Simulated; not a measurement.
# The substitutional impurity Fe_B in BP (F-43m) at charge 0, part 2 of 2

Wanted: the geometry of Fe_B at charge 0 in BP (F-43m), and the states that it brings. We take a cell of 54 host atoms with 1 B taken out and 1 Fe put in.

Plane-wave PAW DFT, r2SCAN; relaxation and single points of a defect supercell.

So far: The structure; Geometry, r2SCAN.

### Step 2. Geometry, r2SCAN (continued)

Level of this step: plane-wave PAW DFT, r2SCAN; relaxation of all atoms of a defect supercell; PAW set soft_1.

Relaxation path:

```tsv
step	energy less that of the first step (eV)	largest force component (eV/Å)
1	0.0000	3.1584
2	-2.5377	0.9446
3	-2.9387	0.2350
4	-2.9505	0.0593
5	-2.9518	0.0333
6	-2.9523	0.0267
7	-2.9525	0.0192
```

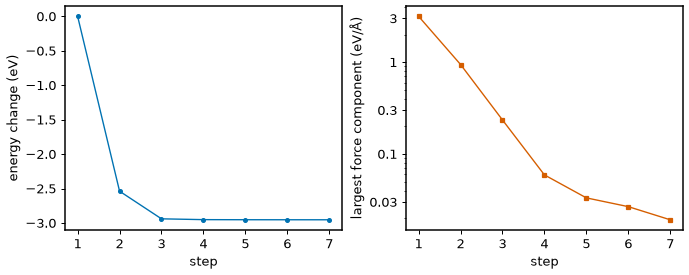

Energy and largest force along the relaxation.

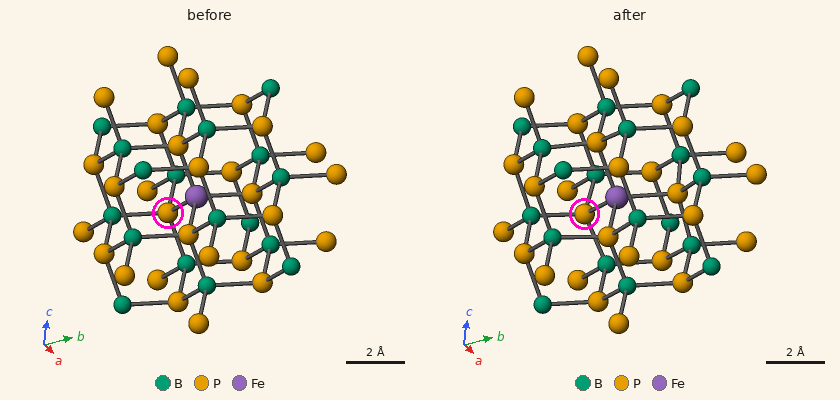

Before and after: the atoms that start within 5 Å of the centre. P22, which moves most, is ringed if it is among them.

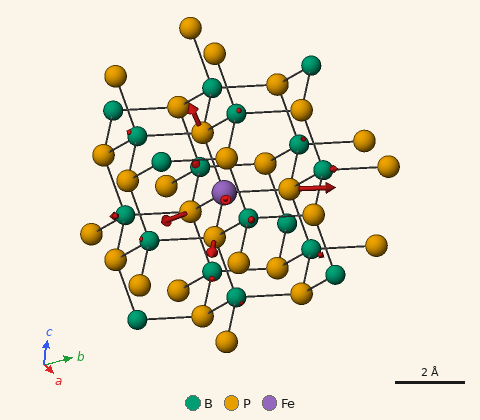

Displacements in the relaxation from the typed sites near the centre, exaggerated, the mean shift taken out; the longest in the cell stands for 0.21 Å.

The atoms that moved most (Å, from the sites as typed, ahead of the random displacement, the mean shift of all atoms taken out):

```tsv
atom	dx	dy	dz	length
P22	-0.116	-0.115	-0.139	0.214
P28	0.106	-0.086	0.120	0.182
P40	-0.061	0.102	0.088	0.148
P24	0.067	0.092	-0.068	0.133
Fe47	-0.026	-0.063	-0.007	0.068
B29	-0.002	-0.030	-0.039	0.049
B41	-0.027	-0.002	-0.037	0.046
B53	0.024	0.001	0.030	0.039
```

The largest force component ends at 0.0192 eV/Å, within the tolerance of 0.02 eV/Å. The energy fell by 2.95 eV, counted from the randomly displaced start.

Neighbours of Fe47 at the end:

```tsv
atom	distance (Å)
P22	2.124
P28	2.129
P40	2.137
P24	2.143
B45	3.174
B35	3.200
B51	3.204
B29	3.207
B9	3.207
B41	3.230
B25	3.231
B5	3.247
```

### Step 3. Levels and charges at this geometry

This run also reports how far each state near the gap is spread, and the spin density at the nuclei.

File q0_M3.point/input.yaml:

```yaml
crystal:
  checkpoint: "../q0_M3.relax.run"
  host: checkpoint
basis:
  ecutwfc: 500
  xc_grid: 2
hamiltonian:
  xc: r2scan
  pseudopotentials: { kind: paw, paw: { folder: soft_1 } }
kpoints:
  mp_grid: { grid: [2, 2, 2], shift: [0.5, 0.5, 0.5] }
magnetization:
  spin_polarized: true
  initial_magnetization: 3
  spin_locking: { lock_magnetization: hard }
scf:
  occupations: { method: fixed }
  max_iter: 100
output:
  forces: true
  eigenvalues: true
  charged_corrections:
    epsilon: 9.31
    static_epsilon: 9.42
    defect_position: [0.666667, 0.333333, 0.666667]
  eigenstates: { localisation: true }
  populations: true
  efg: {}
checkpoint:
  read: "../q0_M3.relax.run"
  write: "../q0_M3.point.run"
  compress: false
  write_wavefunctions: false
  write_every: 100000
```

Run with:

```sh
> dft run input.yaml --threads 4 --pin off --max-ram 7536MiB --backend cpu --events-out ev --progress --plain --runs-dir out
```

Numbers of over 12 decimals in the logs are rounded to 6 here.

Log:

```text
[...]
crystal.checkpoint: the structure is that of <dir>, a `relax` run, at its step 7: its result, under r2scan at a charge of 0 e; 54 atoms read, 1 with a starting moment; crystal.structure_sha256 for this input is
[...]
Crystal: 54 atoms, lattice volume = 630.129 Å³
Basis set: ecut = 500 eV, 16049 PW (Γ), exchange–correlation on 144×144×144 points (8 copies of the dense FFT grid, shifted against one another)
Bands: 170, of which v1, the nominal top of the filled ones, is band 115 counted from 1 (114 counted from 0)
Symmetry: 1 space group operations
[...]
k-points: 4 of 8 (time reversal used)
[...]
Stability of the state it starts from, as read at its close in the collinear treatment: not read, because the mixer in use, unlike msr1, does not test its closes by its own steps (another_mixer); its run was given moments
Starting moments: Σ|m| = 3 μB on 1 of 54 sites; this step starts from the density that it was given
[...]
SCF iter   1: F=—  HF=-29076.169448 eV  |F-HF|=—  |Δ(HF+E_count)|=         —  Δρ=3.07e-6 (↑2.00e-6 ↓3.07e-6)  dr2=4.73e-8  dr2_τ=4.49e-10  dr2_m=1.74e-9  M=3.000 μB ∫|m|=3.323 μB  β_m=1.20  ethr=9.39e-11  ⟨swp⟩=3.1  Hψ=3224  notcnv=0
[...]
SCF iter   2: F=-29076.169449 eV  HF=-29076.169449 eV  |F-HF|=5.45e-8  |Δ(HF+E_count)|=   2.71e-8  Δρ=2.84e-6 (↑1.83e-6 ↓2.84e-6)  dr2=3.99e-8  dr2_τ=3.73e-10  dr2_m=1.55e-9  M=3.000 μB ∫|m|=3.323 μB  ethr=2.07e-11  ⟨swp⟩=3.4  Hψ=3227  notcnv=0
SCF 1 converged in 2 iterations: F = -29076.169449 eV  dr2 = 3.99e-8
[...]
this state was not tested for a lower state beside it, because the mixer in use, unlike msr1, does not test its closes by its own steps (another_mixer; see scf.mixing.algorithm and scf.lower_state_search)
SCF converged after 2 iterations
Magnetization: 3.0000 μB (116.0000 up, 113.0000 down)
Absolute magnetization: 3.3276 μB (∫|ρ↑−ρ↓|, with the PAW one-centre terms)
[...]
Per-site moments (μB) at R_I (Å): [(0.000483439, 0.809381), (-0.00263309, 0.807265), (-0.000207719, 0.809262), [... 51 left out ...]
Free energy (F): -29076.169449 eV
[...]
Internal energy: -29076.169449 eV  (E = F + TS)
E sigma→0 (E₀):  -29076.169449 eV
Fermi energy:    10.217260 (↑ 10.439969, ↓ 9.432969) eV
[...]
--- Forces (eV/Å), atoms counted from 1 ---
  atom   1  B     -0.00050244    -0.00022741     0.00058595
  atom   2  P     -0.00167444    -0.00487054     0.00239738
  [... 2 atoms left out ...]
  atom   5  B      0.00323349    -0.00179062    -0.00338871
  [... 16 atoms left out ...]
  atom  22  P     -0.01221985     0.00081406     0.01547677
  [... 1 atom left out ...]
  atom  24  P      0.00469402    -0.00124273     0.00404964
  atom  25  B      0.00474047     0.00216112    -0.00512037
  [... 2 atoms left out ...]
  atom  28  P     -0.00597482    -0.00024143     0.01321158
  [... 6 atoms left out ...]
  atom  35  B     -0.00360319     0.00462608    -0.00899560
  [... 1 atom left out ...]
  atom  37  B     -0.00414523     0.00201576    -0.00345356
  [... 2 atoms left out ...]
  atom  40  P     -0.01453930    -0.01370621     0.01180930
  [... 2 atoms left out ...]
  atom  43  B      0.00245904     0.00058076    -0.00491384
  [... 3 atoms left out ...]
  atom  47  Fe     0.01923216     0.00906405    -0.01855168
  [... 7 atoms left out ...]
  max |Σ_I F_I| component: 6.70e-3 eV/Å
--- PAW observables at the nuclei: V_zz in 10²¹ V/m², potentials from the cell's mean, atoms counted from 1 ---
  [... 8 lines on atoms farther from the defect left out ...]
  atom   5  B  V_zz =    +0.110869   η = 0.4429   by run symmetry: allowed
            electrostatic potential = -326.010675 V   contact ρ = 485.132599 e/Å³   contact ρ_s (e/Å³): all electrons +0.103673, valence +0.108109
  [... 32 lines on atoms farther from the defect left out ...]
  atom  22  P  V_zz =    -6.168167   η = 0.1088   by run symmetry: allowed
[...]
atom  24  P  V_zz =    -2.381600   η = 0.3654   by run symmetry: allowed
[...]
atom  25  B  V_zz =    +0.104151   η = 0.3606   by run symmetry: allowed
[...]
atom  28  P  V_zz =    -4.382835   η = 0.2282   by run symmetry: allowed
[...]
atom  35  B  V_zz =    +0.166105   η = 0.2267   by run symmetry: allowed
[...]
atom  37  B  V_zz =    -0.074452   η = 0.7144   by run symmetry: allowed
[...]
atom  40  P  V_zz =    -2.640527   η = 0.2806   by run symmetry: allowed
[...]
atom  43  B  V_zz =    -0.025360   η = 0.8443   by run symmetry: allowed
[...]
atom  47  Fe V_zz =   +12.032003   η = 0.3336   by run symmetry: allowed
[...]
--- Band table (eV; the first three rows and the last of 8) ---
[...]
[... further k-points left out ...]
--- Löwdin populations: 54 sites ---
  site symbol       q [e]    m [muB]
     0      B      3.6358     0.0012
     1      P      4.2829    -0.0012
  [... 2 atoms left out ...]
     4      B      3.6402     0.0293
  [... 16 atoms left out ...]
    21      P      4.6444     0.1890
  [... 1 atom left out ...]
    23      P      4.5384    -0.0101
    24      B      3.6464    -0.0012
  [... 2 atoms left out ...]
    27      P      4.5909     0.0844
  [... 6 atoms left out ...]
    34      B      3.6377     0.0198
  [... 1 atom left out ...]
    36      B      3.6520     0.0075
  [... 2 atoms left out ...]
    39      P      4.5389    -0.0074
  [... 2 atoms left out ...]
    42      B      3.6462     0.0410
  [... 3 atoms left out ...]
    46     Fe     15.3630     2.3827
  [... 7 atoms left out ...]
  spilling = 0.008642 (of n_electrons = 229.000000)
```

Wall time 1.7 min (4 threads of Arm Neoverse N1, shared host); peak memory 3.1 GiB.

States next to the filling edge at the first k-point, on the run's own zero (eigenstates.tsv). The participation number counts the atoms that a state is spread over, of 54; bands count from 0.

```tsv
spin	band	energy (eV)	occupation	participation	largest share on	share
down	107	8.207	1.00	40.2	Fe47	0.09
down	108	8.270	1.00	40.0	Fe47	0.09
down	109	8.438	1.00	31.9	Fe47	0.12
down	110	8.995	1.00	32.8	Fe47	0.12
down	111	9.074	1.00	43.7	Fe47	0.08
down	112	9.196	1.00	2.4	Fe47	0.65
down	113	9.995	0.00	2.2	Fe47	0.67
down	114	10.910	0.00	6.6	Fe47	0.36
down	115	11.327	0.00	13.8	Fe47	0.24
down	116	11.395	0.00	50.0	Fe47	0.03
down	117	11.427	0.00	28.0	Fe47	0.14
up	110	8.199	1.00	32.2	Fe47	0.12
up	111	8.212	1.00	44.4	Fe47	0.06
up	112	8.871	1.00	43.3	Fe47	0.04
up	113	8.887	1.00	43.5	Fe47	0.04
up	114	9.714	1.00	8.0	Fe47	0.27
up	115	10.440	1.00	9.2	Fe47	0.25
up	116	10.561	0.00	8.7	Fe47	0.26
up	117	11.344	0.00	52.0	P50	0.03
up	118	11.365	0.00	51.7	P16	0.03
up	119	11.375	0.00	51.3	P14	0.03
up	120	11.623	0.00	47.2	P46	0.03
```

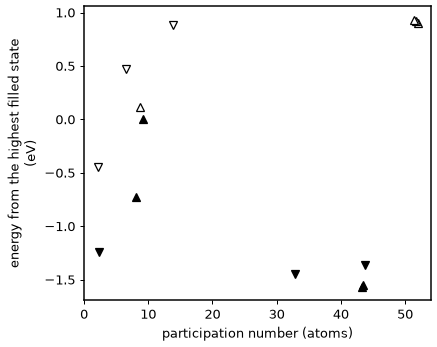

States next to the filling edge at the first k-point: energy against spread. Filled marks are occupied, open marks empty; triangles up and down are the spins.

Under r2SCAN at the first k-point of a 2×2×2 shifted mesh, the highest filled state is spin up, spread over 9 of 54 atoms, and the lowest empty one, 0.45 eV below it, is spin down, spread over 2 of 54 atoms.

Löwdin populations of the atoms near the centre, and their excess over far atoms of the same element, which can also hold differences between inequivalent host sites (the log counts sites from 0):

```tsv
atom	distance from the centre (Å)	electrons	excess
Fe47	0.07	15.363	-
P24	2.09	4.538	0.251
P40	2.12	4.539	0.251
P28	2.15	4.591	0.303
P22	2.17	4.644	0.357
B25	3.21	3.646	0.012
B5	3.22	3.640	0.005
B43	3.22	3.646	0.011
```

The largest moments in the atoms' spheres: Fe47 2.13, P22 0.04, B43 0.02, B5 0.02, B53 0.02, B45 0.02 μB.

Isotropic hyperfine couplings from the contact spin densities (Fermi contact term with core polarisation, no dipolar part), the largest:

```tsv
atom	isotope	distance from the centre (Å)	contact spin density (e/Å³)	A (MHz)
P34	31P	4.94	0.358	32.0
P20	31P	4.93	0.336	30.1
P4	31P	4.94	0.325	29.0
P16	31P	4.94	0.322	28.8
P32	31P	4.93	0.272	24.4
P40	31P	2.12	-0.233	-20.8
P2	31P	4.94	0.222	19.9
P24	31P	2.09	-0.220	-19.7
P22	31P	2.17	0.146	13.1
B43	11B	3.22	0.125	8.9
```

From the caveats of place-levels on the r2SCAN run of this state at a 2×2×2 shifted mesh, each cut to its opening words:

- charge 0 (3 μB): its moments are held at its close (magnetization.spin_locking), by a field of 0.223 eV a Bohr magneton, and its energy and levels are of the state that this [...]
- charge 0 (3 μB): filled levels lie above empty ones at the fixed electron count
- charge 0 (3 μB): flagged: stability check not made

### Step 4. Outcome

| Quantity | Value |
| --- | --- |
| charge | 0 |
| total moment | 3.00 μB, locked in the input |
| energy over the lowest state of this charge, uncorrected | 0.68 eV |
| energy gained in the first finished relaxation of this state as set up | 2.95 eV, from the randomly displaced start |
| largest displacement from the ideal sites | 0.21 Å |
| neighbours of Fe47 | P 2.12, P 2.13, P 2.14, P 2.14, B 3.17, B 3.20, B 3.20, B 3.21, B 3.21, B 3.23, B 3.23, B 3.25 Å |
| move of Fe47 off its site | 0.07 Å |
| highest filled state at the first k-point | spin up, spread over 9 of 54 atoms |
| lowest empty state at the first k-point | 0.45 eV below it, spin down, spread over 2 of 54 atoms |
| largest moment in an atom's sphere | 2.13 μB on Fe47 |
| largest contact hyperfine coupling | 32 MHz (31P, P34) |

What this shows: At charge 0 the cell relaxes by 2.95 eV from its start (a figure that depends in part on that start) in its first finished relaxation; after the last one (r2SCAN) atoms stand up to 0.21 Å from the ideal sites; at the first k-point the highest filled state is spread over 9 of 54 atoms and the lowest empty one lies 0.45 eV below it. place-levels (r2SCAN) holds charge 0 at 1 μB (lowest), 3 μB (0.68 eV over the lowest) and 5 μB (1.03 eV over the lowest), and puts (+1/0) at 0.36 eV and (0/−1) at 1.29 eV above the valence top, with a gap of 1.41 eV. Another run of this charge, with another spin or start, lies 0.68 eV lower under r2SCAN at a 2×2×2 shifted mesh, so this is not the ground state. The energy fell by 2.953 eV from the randomly displaced start; against the sites as typed, P22 ends farthest off, by 0.21 Å, once the mean shift is taken out. Limits: r2SCAN makes the gap too small and tends to spread out bound carriers.

[Logs are printed without paths, hosts, clocks, repeated set-up lines and the standing remarks that a program may print on its own settings, such as how far it seeks lower states.]

[Hosts, paths, dates, database ids (printed as entryN), source tags and the programs' standing remarks are cut or masked in the printed files.]

[A defect's name tells the site on which it was built; relaxed atoms can leave that site.]

[For some hosts the program warned that the k-mesh of the response run may be too coarse for force constants and the static dielectric constant; such warnings are not shown here.]
